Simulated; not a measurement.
**Two runs on SrCl$_{2}$**

System: SrCl$_{2}$ (3 atoms in the cell).
Method of run 1: DFT, PBEsol, all-electron LAPW, scalar-relativistic; levels at fixed fractional wave vectors of a strained or displaced cell, no spin polarisation.

The structure derives from an entry of the Crystallography Open Database. Text and figures count atoms from 1; the logs count them from 0 in places.

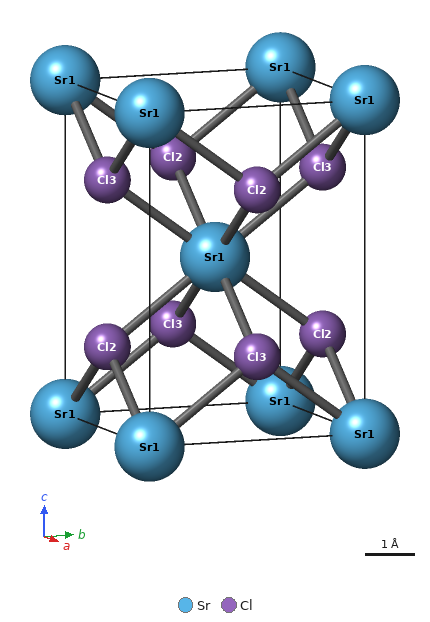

The input geometry (ball-and-stick view of the cell 2 times as large as that of the calculation, set on its symmetry axes, seen slightly off an axis; atoms are numbered from 1 in the order of the input). Near neighbours in the crystal (not all of them lie inside the picture): Sr has 8 Cl at 2.96 Å; Cl has 4 Sr at 2.96 Å.

**Input, run 1**
```yaml
crystal:
  lattice:
    - [3.38621445211, 3.38621445211, 0.0]
    - [-3.38621445211, 3.38621445211, 0.0]
    - [0.0, 3.38621445211, 3.49678471993]
  atoms:
    - { symbol: Sr, position: [0.0, 0.0, 0.0] }
    - { symbol: Cl, position: [0.25, 0.75, 0.5] }
    - { symbol: Cl, position: [0.75, 0.25, 0.5] }
kpoints:
  mp_grid: { grid: [6, 6, 6] }
scf:
  occupations: { method: fixed }
  convergence: { dr2_threshold: 1.0e-10 }
hamiltonian:
  xc: pbesol
  pseudopotentials: { kind: all_electron, lapw: { basis_error: 0.0005 } }
output:
  forces: true
  stress: true
  eigenstates:
    kpoints:
      - [0.0, 0.0, 0.0]
      - [-0.5, 0.5, 0.0]
      - [-0.5, -0.5, -0.5]
      - [0.0, 0.0, -0.5]
      - [0.0, -0.5, -0.5]
      - [0.0, 0.5, 0.0]
      - [-0.5, 0.0, 0.0]
      - [-0.5, 0.0, -0.5]
  eigenvalues: true
```

Command:
```bash
dft run input.yaml --threads 1 --pin off --max-ram 3072MiB --backend cpu --events-out ev --progress --plain --runs-dir out
```

Hardware: 1 thread of Intel Xeon @ 2.90GHz (Ice Lake), 64 GiB of memory available, shared host.

**Output, shortened to warnings, some set-up lines, iterations and results (run 1)**
```
Basis set: ecut = 174.92611334032193 eV, 411 PW (Γ), exchange–correlation at level 2
Symmetry: 16 space group operations
k-points: 30 of 216
Initial density: superposition of atomic densities (chi_scale 0.1, normalization cell, long waves kept (reshape's long-wave potential 0.00 eV rms))
[...]
SCF iter   1: F=—  HF=-111553.563361 eV  |F-HF|=—  |Δ(HF+E_count)|=         —  Δρ=1.86e-2  dr2=5.21e-1  ethr=9.31e-4  ⟨swp⟩=2.2  Hψ=6149  notcnv=0
SCF iter   2: F=—  HF=-111553.331568 eV  |F-HF|=—  |Δ(HF+E_count)|=   2.32e-1  Δρ=5.22e-3  dr2=4.01e-2  ethr=7.17e-5  ⟨swp⟩=2.0  Hψ=5572  notcnv=0
SCF iter   3: F=—  HF=-111553.338701 eV  |F-HF|=—  |Δ(HF+E_count)|=         —  Δρ=2.83e-3  dr2=1.22e-2  ethr=7.17e-5  ⟨swp⟩=3.0  Hψ=3419  notcnv=0
SCF iter   4: F=—  HF=-111553.345992 eV  |F-HF|=—  |Δ(HF+E_count)|=   7.29e-3  Δρ=2.43e-4  dr2=7.91e-5  ethr=2.19e-5  ⟨swp⟩=3.4  Hψ=3497  notcnv=0
SCF iter   5: F=—  HF=-111553.346137 eV  |F-HF|=—  |Δ(HF+E_count)|=   1.44e-4  Δρ=6.15e-5  dr2=3.56e-6  ethr=1.41e-7  ⟨swp⟩=4.0  Hψ=3657  notcnv=0
SCF iter   6: F=—  HF=-111553.346149 eV  |F-HF|=—  |Δ(HF+E_count)|=   1.28e-5  Δρ=1.10e-5  dr2=7.61e-8  ethr=6.36e-9  ⟨swp⟩=4.0  Hψ=3791  notcnv=0
SCF iter   7: F=—  HF=-111553.346150 eV  |F-HF|=—  |Δ(HF+E_count)|=   4.07e-7  Δρ=1.28e-6  dr2=2.71e-9  ethr=1.36e-10  ⟨swp⟩=4.3  Hψ=3794  notcnv=0
SCF iter   8: F=—  HF=-111553.346150 eV  |F-HF|=—  |Δ(HF+E_count)|=   1.69e-8  Δρ=2.91e-7  dr2=1.51e-10  ethr=6.90e-12 (applied; sched 4.84e-12)  ⟨swp⟩=4.1  Hψ=3754  notcnv=0
SCF iter   9: F=-111553.346150 eV  HF=-111553.346150 eV  |F-HF|=2.91e-11  |Δ(HF+E_count)|=   1.08e-9  Δρ=2.69e-8  dr2=6.00e-13  ethr=6.47e-12 (applied; sched 1.00e-12)  …
SCF 1 converged in 9 iterations: F = -111553.346150 eV  dr2 = 6.00e-13
NSCF: frozen V_eff on 8 k-points
SCF converged after 9 iterations
Free energy (F): -111553.346150 eV
Harris-Foulkes:  -111553.346150 eV  (|F-HF|=2.91e-11)
Internal energy: -111553.346150 eV  (E = F + TS)
E sigma→0 (E₀):  -111553.346150 eV
Fermi energy:    4.632567 eV
--- Per-component energies (eV) ---
  E_band       = -5812.815476
  E_kinetic    = 114237.346143
  E_xc         = -4309.321803
  E_electrostatic = -221481.370490  (all electrons and nuclei)
  E_smearing   = -0.000000  (= −TS)
  E_closure    = 0.000000  (closes the sum)
  E_atoms      = -111540.066646  (free atoms, spherical and without spin; not in F)
  Σ components = -111553.346150   (vs F -111553.346150, Δ=0.00e0)
  Basis errors (estimates in eV, not in F): energy 2.4e-4 per atom: plane waves 2.2e-4 (1.2e-4 summed), levels above the bands 0.0e0, relativity 9.7e-9, radial functions 2.1e-5, core shells 5.6e-7; eigenvalues (radial functions only) 1.9e-6; not estimated: angular momenta, meshes, grids; target …
--- Forces (eV/Å), atoms counted from 1 ---
  atom   1  Sr     0.00000000    -0.00000000     0.00000000
  atom   2  Cl    -0.00000000    -0.00000000    -0.00000000
  atom   3  Cl     0.00000000    -0.00000000     0.00000000
  max |Σ_I F_I| component: 1.04e-17 eV/Å
--- Stress (GPa, compression-positive) ---
        1.698945       0.000000       0.000000
        0.000000       1.698945       0.000000
        0.000000       0.000000      -0.043658
  P = ⅓ Tr σ = 1.1181 GPa (11.181 kbar)
```

The input of run 2 differs as follows (lines with − go, lines with + come):
```diff
-    - [3.38621445211, 3.38621445211, 0.0]
-    - [-3.38621445211, 3.38621445211, 0.0]
-    - [0.0, 3.38621445211, 3.49678471993]
+    - [3.48987407819, 3.48987407819, 0.0]
+    - [-3.48987407819, 3.48987407819, 0.0]
+    - [0.0, 3.48987407819, 3.43458894428]
```

Predict how the results change.

With the same functional and potentials, run 2 lies 4.1 meV per atom lower. The gap on the mesh goes from 5.23 to 5.12 eV. The pressure goes from 1.12 to −0.55 GPa. The volume per atom goes from 26.73 to 27.89 Å³. The SCF takes 10 iterations against 9.

**Output, shortened to warnings, some set-up lines, iterations and results (run 2)**
```
Basis set: ecut = 169.97995254075704 eV, 411 PW (Γ), exchange–correlation at level 2
Symmetry: 16 space group operations
k-points: 30 of 216
Initial density: superposition of atomic densities (chi_scale 0.1, normalization cell, long waves kept (reshape's long-wave potential 0.00 eV rms))
[...]
SCF iter   1: F=—  HF=-111553.583972 eV  |F-HF|=—  |Δ(HF+E_count)|=         —  Δρ=1.81e-2  dr2=5.32e-1  ethr=9.51e-4  ⟨swp⟩=2.3  Hψ=6143  notcnv=0
SCF iter   2: F=—  HF=-111553.328357 eV  |F-HF|=—  |Δ(HF+E_count)|=   2.56e-1  Δρ=8.58e-3  dr2=1.32e-1  ethr=9.50e-4  ⟨swp⟩=2.5  Hψ=3270  notcnv=0
SCF iter   3: F=—  HF=-111553.338641 eV  |F-HF|=—  |Δ(HF+E_count)|=   1.03e-2  Δρ=4.86e-3  dr2=4.62e-2  ethr=2.35e-4  ⟨swp⟩=2.0  Hψ=3240  notcnv=0
SCF iter   4: F=—  HF=-111553.355610 eV  |F-HF|=—  |Δ(HF+E_count)|=         —  Δρ=7.47e-4  dr2=1.07e-3  ethr=1.91e-6  ⟨swp⟩=2.1  Hψ=5580  notcnv=0
SCF iter   5: F=—  HF=-111553.358227 eV  |F-HF|=—  |Δ(HF+E_count)|=   2.62e-3  Δρ=2.09e-4  dr2=7.21e-5  ethr=1.91e-6  ⟨swp⟩=4.0  Hψ=3668  notcnv=0
SCF iter   6: F=—  HF=-111553.358438 eV  |F-HF|=—  |Δ(HF+E_count)|=   2.10e-4  Δρ=1.10e-4  dr2=2.27e-5  ethr=1.29e-7  ⟨swp⟩=4.0  Hψ=3613  notcnv=0
SCF iter   7: F=—  HF=-111553.358540 eV  |F-HF|=—  |Δ(HF+E_count)|=   1.02e-4  Δρ=3.02e-5  dr2=1.87e-6  ethr=4.06e-8  ⟨swp⟩=4.2  Hψ=3706  notcnv=0
SCF iter   8: F=—  HF=-111553.358551 eV  |F-HF|=—  |Δ(HF+E_count)|=   1.10e-5  Δρ=4.97e-6  dr2=4.01e-8  ethr=3.33e-9  ⟨swp⟩=4.5  Hψ=3778  notcnv=0  defer=1
SCF iter   9: F=—  HF=-111553.358551 eV  |F-HF|=—  |Δ(HF+E_count)|=   2.63e-7  Δρ=8.88e-7  dr2=9.69e-10  ethr=7.16e-11  ⟨swp⟩=4.6  Hψ=3734  notcnv=0  defer=2
SCF iter  10: F=-111553.358551 eV  HF=-111553.358551 eV  |F-HF|=5.82e-11  |Δ(HF+E_count)|=   3.83e-9  Δρ=1.21e-7  dr2=1.42e-11  ethr=6.70e-12 (applied; sched 1.73e-12)  …
SCF 1 converged in 10 iterations: F = -111553.358551 eV  dr2 = 1.42e-11
NSCF: frozen V_eff on 8 k-points
SCF converged after 10 iterations
Free energy (F): -111553.358551 eV
Harris-Foulkes:  -111553.358551 eV  (|F-HF|=5.82e-11)
Internal energy: -111553.358551 eV  (E = F + TS)
E sigma→0 (E₀):  -111553.358551 eV
Fermi energy:    4.163920 eV
--- Per-component energies (eV) ---
  E_band       = -5840.067060
  E_kinetic    = 114234.913802
  E_xc         = -4308.665148
  E_electrostatic = -221479.607205  (all electrons and nuclei)
  E_smearing   = -0.000000  (= −TS)
  E_closure    = 0.000000  (closes the sum)
  E_atoms      = -111540.066646  (free atoms, spherical and without spin; not in F)
  Σ components = -111553.358551   (vs F -111553.358551, Δ=0.00e0)
  Basis errors (estimates in eV, not in F): energy 2.4e-4 per atom: plane waves 2.2e-4 (1.2e-4 summed), levels above the bands 0.0e0, relativity 6.2e-9, radial functions 1.8e-5, core shells 3.8e-7; eigenvalues (radial functions only) 1.9e-6; not estimated: angular momenta, meshes, grids; target …
--- Forces (eV/Å), atoms counted from 1 ---
  atom   1  Sr    -0.00000000     0.00000000     0.00000000
  atom   2  Cl     0.00000000     0.00000000     0.00000000
  atom   3  Cl     0.00000000     0.00000000    -0.00000000
  max |Σ_I F_I| component: 5.20e-18 eV/Å
--- Stress (GPa, compression-positive) ---
       -0.825652       0.000000       0.000000
        0.000000      -0.825652       0.000000
        0.000000       0.000000      -0.000844
  P = ⅓ Tr σ = -0.5507 GPa (-5.507 kbar)
```

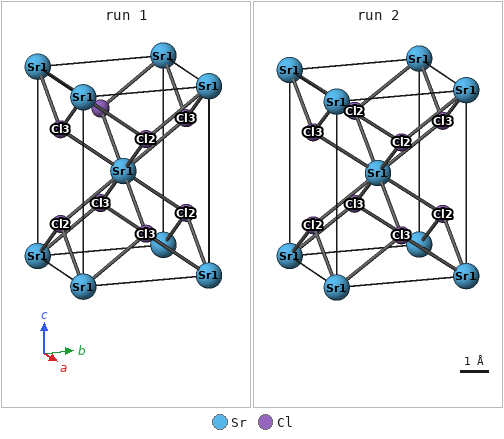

The two input geometries at one scale (ball-and-stick view of the cell 2 times as large as that of the calculation, set on its symmetry axes, seen slightly off an axis). No atom moves by more than 0.005 Å relative to the cell. The volume changes by +4.3 %, with a = b 4.789 → 4.935 Å (+3.1 %), c 6.994 → 6.869 Å (−1.8 %). Among the contacts that change: Sr1–Cl2 2.965 → 3.006 Å.

**The two runs side by side**

| quantity | run 1 | run 2 |
| --- | --- | --- |
| outcome | converged | converged |
| free energy per atom (eV) | −37184.4487 | −37184.4529 |
| gap on the mesh (eV) | 5.23 | 5.12 |
| pressure (GPa) | 1.12 | −0.55 |
| volume per atom (Å³) | 26.73 | 27.89 |
| largest force (eV/Å) | 0.000 | 0.000 |
| SCF iterations | 9 | 10 |
| irreducible k-points | 30 | 30 |
| plane waves at Γ | 411 | 411 |
| wall time (shared host) | 15 s | 19 s |
